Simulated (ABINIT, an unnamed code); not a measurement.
## Converging GW for CuCl (R3m) in ABINIT

What does each rung of G0W0 on CuCl (R3m) cost, and what does it buy?

Program: ABINIT 10.8.3. Level of theory: LDA and many-body steps on it, plane waves. Results are calculated unless marked as measured.

In doubt: a PseudoDojo file used here is known to give poor structures and forces, which bears on pressures, cells, forces and phonons.

### 1. The structure

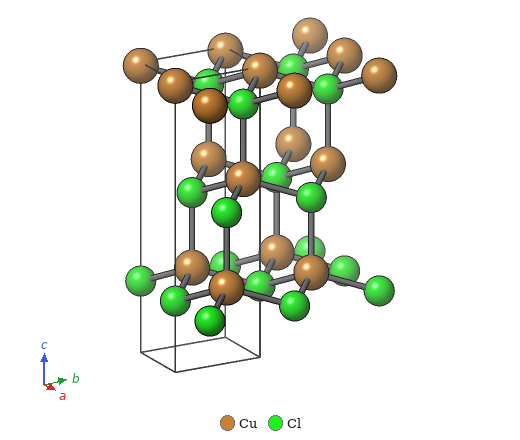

The starting structure, seen slightly off an axis (copper orange, chlorine green). 2×2×1 cells are drawn. This picture shows the conventional cell, with its axes. Bonds to atoms that aren't drawn are left out. Some periodic images of atoms are drawn too.

The cell and positions are those that the Materials Project relaxed with its own functionals (PBE, PBE+U or r2SCAN), kept fixed. This is not the form that CuCl usually takes at ambient conditions.

### 2. Empty states on the mesh, 4×4×4 mesh, 109 bands

This step: ABINIT 10.8.3; DFT, LDA, plane waves, norm-conserving pseudopotentials.

The sums over transitions need many empty states on a uniform mesh; this step solves for them.

Input file run.abi:

```
acell 3*1.0 Angstrom
rprim 
  1.917158992637 1.106872260478 3.068559507900
  -1.917158992637 1.106872260478 3.068559507900
  -0.000000000000 -2.213744520957 3.068559507900
ntypat 2
znucl 29 17
natom 2
typat 1 2
xred 
  0.987294000000 0.987294000000 0.987294000000
  0.245706000000 0.245706000000 0.245706000000
pp_dirpath "pseudos"
pseudos "Cu.upf, Cl.upf"
ecut 38
ngkpt 4 4 4
nshiftk 1
shiftk 0 0 0
kptopt 1
chksymbreak 0
irdden 1
istwfk *1
nband 109
prtvol 0
optdriver 6
gwr_task "HDIAGO"
paral_kgb 0
occopt 1
indata_prefix "in"
outdata_prefix "out"
tmpdata_prefix "tmp"
```

Launch:

```bash
$ OMP_NUM_THREADS=1 mpirun -n 4 abinit run.abi > log
```

The program printed:

```text
.Version 10.8.3 of ABINIT. v10.8.2 released Aug 2026.

 Symmetries : space group R3 m (#160); Bravais hR (rhombohedral)
[... echo of the input left out ...]
== DATASET  1 ==================================================================
-   mpi_nproc: 4, omp_nthreads: 1 (-1 if OMP is not activated)

--- !DatasetInfo
iteration_state: {dtset: 1, }
dimensions: {natom: 2, nkpt: 13, mband: 109, nsppol: 1, nspinor: 1, nspden: 1, mpw: 2970, }
cutoff_energies: {ecut:  38.0, pawecutdg:  -1.0, }
[...]
Direct band gap semiconductor
 Fundamental gap:     0.395 (eV)
   VBM:     4.199 (eV) at k: [ 0.0000E+00,  0.0000E+00,  0.0000E+00]
   CBM:     4.594 (eV) at k: [ 0.0000E+00,  0.0000E+00,  0.0000E+00]
 Direct gap:         0.395 (eV) at k: [ 0.0000E+00,  0.0000E+00,  0.0000E+00]

== END DATASET(S) ==============================================================
================================================================================

 -outvars: echo values of variables after computation  --------
           etotal      0.0000000000E+00
            nband         109
             nkpt          13
          spgroup         160
 [... the other variables as echoed above ...]

 Calculation completed.
```

Run time: 75 s. Hardware: 4 MPI ranks of Arm Neoverse V1, shared host; peak memory 2.1 GiB.

This step gave:

| Property | Result |
| --- | --- |
| gap | 0.3953 eV |
| k of the valence top | 0, 0, 0 |
| k of the conduction bottom | 0, 0, 0 |
| least direct gap | 0.3953 eV |
| k points computed | 13 |
| lowest point of the top converged band, above the valence top | 89.1996 eV |

On this mesh the gap is 0.395 eV.

The density comes from a self-consistent run that is not shown.

### 3. Screening, 4×4×4 mesh, 24 bands, screening to 62.6 eV

The RPA dielectric matrix is built and inverted for each q.

This step: RPA screening on LDA, plane waves, norm-conserving pseudopotentials.

Edit run.abi of step 2 so:

```diff
@@ -20,10 +20,11 @@
 chksymbreak 0
-irdden 1
 istwfk *1
-nband 109
-prtvol 0
-optdriver 6
-gwr_task "HDIAGO"
-paral_kgb 0
 occopt 1
+irdwfk 1
+optdriver 3
+nband 24
+ecuteps 2.3
+inclvkb 2
+awtr 1
+symchi 1
 indata_prefix "in"
```

The program printed:

```text
.Version 10.8.3 of ABINIT. v10.8.2 released Aug 2026.

 Symmetries : space group R3 m (#160); Bravais hR (rhombohedral)
[... echo of the input left out ...]
== DATASET  1 ==================================================================
-   mpi_nproc: 4, omp_nthreads: 1 (-1 if OMP is not activated)

--- !DatasetInfo
iteration_state: {dtset: 1, }
dimensions: {natom: 2, nkpt: 13, mband: 24, nsppol: 1, nspinor: 1, nspden: 1, mpw: 2970, }
cutoff_energies: {ecut:  38.0, pawecutdg:  -1.0, }
electrons: {nelect:   2.60000000E+01, charge:   0.00000000E+00, occopt:   1.00000000E+00, tsmear:   1.00000000E-02, }

 SCREENING: Calculation of the susceptibility and dielectric matrices

 Based on a program developped by R.W. Godby, V. Olevano, G. Onida, and L. Reining.
 Incorporated in ABINIT by V. Olevano, G.-M. Rignanese, and M. Torrent.
.Using double precision arithmetic ; gwpc =  8

[... cell and pseudopotentials left out ...]
--------------------------------------------------------------------------------

 ==== K-mesh for the wavefunctions ====
 Number of points in the irreducible wedge :    13
[... list of points left out ...]
 Together with  6 symmetry operations and time-reversal symmetry
 yields    64 points in the full Brillouin Zone.

 ==== Q-mesh for the screening function ====
 Number of points in the irreducible wedge :    13
[... list of points left out ...]
 Together with  6 symmetry operations and time-reversal symmetry
 yields    64 points in the full Brillouin Zone.

 setmesh: FFT mesh size selected  =    25x   25x   25
          total number of points  =        15625

 vcoul_init : cutoff-mode = AUXILIARY_FUNCTION
 q-points for optical limit:   1
     1)      0.000010    0.000020    0.000030

- screening: taking advantage of time-reversal symmetry
- Maximum band index for partially occupied states nbvw = 13
- Remaining bands to be divided among processors   nbcw = 11
- Number of bands treated by each node ~2

 Number of electrons calculated from density =   26.0000; Expected =   26.0000
 average of density, n =  0.098613
 r_s =    1.3427
 omega_plasma =   30.2917 [eV]

 calculating chi0 at frequencies [eV] :
  1    0.000000E+00    0.000000E+00
  2    0.000000E+00    3.029167E+01

--------------------------------------------------------------------------------
  q-point number  1        q = ( 0.000000, 0.000000, 0.000000) [r.l.u.]
--------------------------------------------------------------------------------
[... chi0 elements left out ...]
 For q-point:  0.000010 0.000020 0.000030
  dielectric constant =  23.8192
  dielectric constant without local fields =  24.2339

  Average fulfillment of the sum rule on Im[epsilon] for q-point    1 :     13.13  [%]
[... wings left out ...]
  q-point number  2        q = ( 0.250000, 0.000000, 0.000000) [r.l.u.]
--------------------------------------------------------------------------------
[... chi0 elements left out ...]
  Average fulfillment of the sum rule on Im[epsilon] for q-point    2 :     27.16  [%]

 [... 11 further q-points ...]
```

Run time: 6 s. Hardware: 4 MPI ranks; peak memory 0.5 GiB.

Numbers from this step:

```yaml
eps_infinity_with_local_fields_on_this_mesh_along_the_program_s_q_direction: 23.82
the_same_without_local_fields: 24.23
plasma_frequency: 30.29 eV
plane_waves_in_the_screening_matrix: 57
```

Local fields lower ε∞ by 2 %. On a Γ-centred mesh this coarse the value itself is usually too large, while a short band sum pulls it down.

### 4. 24 bands, 62.6 eV

The self-energy is evaluated for the states that the input lists, and the levels follow from it, in one-shot runs by the linearised quasiparticle equation.

This step: G0W0 on LDA, plane waves, norm-conserving pseudopotentials.

Edit run.abi of step 3 so:

```diff
@@ -23,8 +23,15 @@
 irdwfk 1
-optdriver 3
+optdriver 4
 nband 24
+gwcalctyp 0
+ecutsigx 38
+symsigma 1
+nkptgw 1
+kptgw 
+  0.0000000000 0.0000000000 0.0000000000
+bdgw 
+  12 16
 ecuteps 2.3
-inclvkb 2
-awtr 1
-symchi 1
+irdscr 1
+ppmodel 1
 indata_prefix "in"
```

The program printed:

```text
.Version 10.8.3 of ABINIT. v10.8.2 released Aug 2026.

 Symmetries : space group R3 m (#160); Bravais hR (rhombohedral)
[... echo of the input left out ...]
== DATASET  1 ==================================================================
-   mpi_nproc: 4, omp_nthreads: 1 (-1 if OMP is not activated)

--- !DatasetInfo
iteration_state: {dtset: 1, }
dimensions: {natom: 2, nkpt: 13, mband: 24, nsppol: 1, nspinor: 1, nspden: 1, mpw: 2970, }
cutoff_energies: {ecut:  38.0, pawecutdg:  -1.0, }
electrons: {nelect:   2.60000000E+01, charge:   0.00000000E+00, occopt:   1.00000000E+00, tsmear:   1.00000000E-02, }

 SIGMA: Calculation of the GW corrections

 Based on a program developped by R.W. Godby, V. Olevano, G. Onida, and L. Reining.
 Incorporated in ABINIT by V. Olevano, G.-M. Rignanese, and M. Torrent.
.Using double precision arithmetic ; gwpc =  8

[... cell and pseudopotentials left out ...]
--------------------------------------------------------------------------------

 ==== K-mesh for the wavefunctions ====
 Number of points in the irreducible wedge :    13
[... list of points left out ...]
 Together with  6 symmetry operations and time-reversal symmetry
 yields    64 points in the full Brillouin Zone.

 ==== Q-mesh for screening function ====
 Number of points in the irreducible wedge :    13
[... list of points left out ...]
 Together with  6 symmetry operations and time-reversal symmetry
 yields    64 points in the full Brillouin Zone.

 vcoul_init : cutoff-mode = AUXILIARY_FUNCTION
 q-points for optical limit:   1
     1)      0.000010    0.000020    0.000030
 setmesh: FFT mesh size selected  =    40x   40x   40
          total number of points  =        64000

 Number of electrons calculated from density =   26.0000; Expected =   26.0000
 average of density, n =  0.098613
 r_s =    1.3427
 omega_plasma =   30.2917 [eV]

 === KS Band Gaps ===
  >>>> For spin  1
   Minimum direct gap =   0.3953 [eV], located at k-point      :   0.0000  0.0000  0.0000
   Fundamental gap    =   0.3953 [eV], Top of valence bands at :   0.0000  0.0000  0.0000
                                       Bottom of conduction at :   0.0000  0.0000  0.0000
 SIGMA fundamental parameters:
 PLASMON POLE MODEL  1
 number of plane-waves for SigmaX                 2921
 number of plane-waves for SigmaC and W             57
 number of plane-waves for wavefunctions          2921
 number of bands                                    24
 number of independent spin polarizations            1
 number of spinorial components                      1
 number of k-points in IBZ                          13
 number of q-points in IBZ                          13
 number of symmetry operations                       6
 number of k-points in BZ                           64
 number of q-points in BZ                           64
 number of frequencies for dSigma/dE                 9
 frequency step for dSigma/dE [eV]                0.25
 number of omega for Sigma on real axis              0
 max omega for Sigma on real axis  [eV]           0.00
 zcut for avoiding poles [eV]                     0.10

 EPSILON^-1 parameters (SCR file):
 dimension of the eps^-1 matrix on file             57
 dimension of the eps^-1 matrix used                57
 number of plane-waves for wavefunctions          2921
 number of bands                                    24
 number of q-points in IBZ                          13
 number of frequencies                               2
 number of real frequencies                          1
 number of imag frequencies                          1

 matrix elements of self-energy operator (all in [eV])

 Perturbative Calculation

--- !SelfEnergy_ee
iteration_state: {dtset: 1, }
kpoint     : [   0.000,    0.000,    0.000, ]
spin       : 1
KS_gap     :    0.395
QP_gap     :    2.054
Delta_QP_KS:    1.659
data: !SigmaeeData |
     Band     E0 <VxcDFT>   SigX SigC(E0)      Z dSigC/dE  Sig(E)    E-E0       E
       12   4.199 -28.327 -35.313   6.313   0.727  -0.376 -28.816  -0.489   3.710
       13   4.199 -28.327 -35.313   6.313   0.727  -0.376 -28.816  -0.489   3.710
       14   4.594 -11.479  -6.850  -3.181   0.808  -0.238 -10.309   1.169   5.763
       15  10.662 -11.649  -6.002  -3.314   0.810  -0.235  -9.760   1.889  12.551
       16  10.662 -11.649  -6.002  -3.314   0.810  -0.235  -9.760   1.889  12.551

== END DATASET(S) ==============================================================
================================================================================

 -outvars: echo values of variables after computation  --------
           etotal      0.0000000000E+00
            nband          24
             nkpt          13
          spgroup         160
 [... the other variables as echoed above ...]

 Calculation completed.
```

The job ended after 2.9 s (4 MPI ranks; peak memory 0.15 GiB).

This step gave:

| Property | Result |
| --- | --- |
| G0W0 gap on the points computed | 2.053 eV |
| starting gap on the mesh | 0.3953 eV |
| k of the valence top | 0, 0, 0 |
| k of the conduction bottom | 0, 0, 0 |
| Z at the valence top | 0.727 |
| Z at the conduction bottom | 0.808 |
| least direct G0W0 gap on the computed points | 2.053 eV |

The gap on the mesh goes from 0.40 eV to 2.05 eV, a correction of +1.66 eV.

### 5. Screening, 4×4×4 mesh, 49 bands, screening to 114.3 eV

This step: RPA screening on LDA, plane waves, norm-conserving pseudopotentials.

Edit run.abi of step 4 so:

```diff
@@ -23,15 +23,8 @@
 irdwfk 1
-optdriver 4
-nband 24
-gwcalctyp 0
-ecutsigx 38
-symsigma 1
-nkptgw 1
-kptgw 
-  0.0000000000 0.0000000000 0.0000000000
-bdgw 
-  12 16
-ecuteps 2.3
-irdscr 1
-ppmodel 1
+optdriver 3
+nband 49
+ecuteps 4.2
+inclvkb 2
+awtr 1
+symchi 1
 indata_prefix "in"
```

The program printed:

```text
.Version 10.8.3 of ABINIT. v10.8.2 released Aug 2026.

 Symmetries : space group R3 m (#160); Bravais hR (rhombohedral)
[... echo of the input left out ...]
== DATASET  1 ==================================================================
-   mpi_nproc: 4, omp_nthreads: 1 (-1 if OMP is not activated)

--- !DatasetInfo
iteration_state: {dtset: 1, }
dimensions: {natom: 2, nkpt: 13, mband: 49, nsppol: 1, nspinor: 1, nspden: 1, mpw: 2970, }
cutoff_energies: {ecut:  38.0, pawecutdg:  -1.0, }
electrons: {nelect:   2.60000000E+01, charge:   0.00000000E+00, occopt:   1.00000000E+00, tsmear:   1.00000000E-02, }

 SCREENING: Calculation of the susceptibility and dielectric matrices

 Based on a program developped by R.W. Godby, V. Olevano, G. Onida, and L. Reining.
 Incorporated in ABINIT by V. Olevano, G.-M. Rignanese, and M. Torrent.
.Using double precision arithmetic ; gwpc =  8

[... cell and pseudopotentials left out ...]
--------------------------------------------------------------------------------

 ==== K-mesh for the wavefunctions ====
 Number of points in the irreducible wedge :    13
[... list of points left out ...]
 Together with  6 symmetry operations and time-reversal symmetry
 yields    64 points in the full Brillouin Zone.

 ==== Q-mesh for the screening function ====
 Number of points in the irreducible wedge :    13
[... list of points left out ...]
 Together with  6 symmetry operations and time-reversal symmetry
 yields    64 points in the full Brillouin Zone.

 setmesh: FFT mesh size selected  =    27x   27x   27
          total number of points  =        19683

 vcoul_init : cutoff-mode = AUXILIARY_FUNCTION
 q-points for optical limit:   1
     1)      0.000010    0.000020    0.000030

- screening: taking advantage of time-reversal symmetry
- Maximum band index for partially occupied states nbvw = 13
- Remaining bands to be divided among processors   nbcw = 36
- Number of bands treated by each node ~9

 Number of electrons calculated from density =   26.0000; Expected =   26.0000
 average of density, n =  0.098613
 r_s =    1.3427
 omega_plasma =   30.2917 [eV]

 calculating chi0 at frequencies [eV] :
  1    0.000000E+00    0.000000E+00
  2    0.000000E+00    3.029167E+01

--------------------------------------------------------------------------------
  q-point number  1        q = ( 0.000000, 0.000000, 0.000000) [r.l.u.]
--------------------------------------------------------------------------------
[... chi0 elements left out ...]
 For q-point:  0.000010 0.000020 0.000030
  dielectric constant =  23.7879
  dielectric constant without local fields =  24.3307

  Average fulfillment of the sum rule on Im[epsilon] for q-point    1 :     30.26  [%]
[... wings left out ...]
  q-point number  2        q = ( 0.250000, 0.000000, 0.000000) [r.l.u.]
--------------------------------------------------------------------------------
[... chi0 elements left out ...]
  Average fulfillment of the sum rule on Im[epsilon] for q-point    2 :     40.41  [%]

 [... 11 further q-points ...]
```

Run time: 20 s. Hardware: 4 MPI ranks; peak memory 0.68 GiB.

This step gave:

| Property | Result |
| --- | --- |
| ε∞ with local fields, on this mesh, along the program's q direction | 23.79 |
| the same without local fields | 24.33 |
| plasma frequency | 30.29 eV |
| plane waves in the screening matrix | 113 |

(Part 1 of 2 ends here.)

[Paths, hosts, dates, memory and timing lines, banners, echoed tables and standing remarks are left out of the program output.]

[Logs are printed without paths, hosts, clocks, repeated set-up lines and the standing remarks that a program may print on its own settings, such as how far it seeks lower states.]

[Runs of the session that timed out or met a known fault of the program may be left out.]

[Hosts, paths, dates, database ids (printed as entryN), source tags and the programs' standing remarks are cut or masked in the printed files.]

[G0W0 gaps are taken among the corrected bands and points alone; a level outside them can change the order at an edge.]

[Where the unnamed code stands beside ABINIT at settings called matched, ABINIT's density can come from a denser mesh and the files from another edition; pairs whose starting gaps differed by over 0.03 eV were left out, so agreement reads better than it is.]
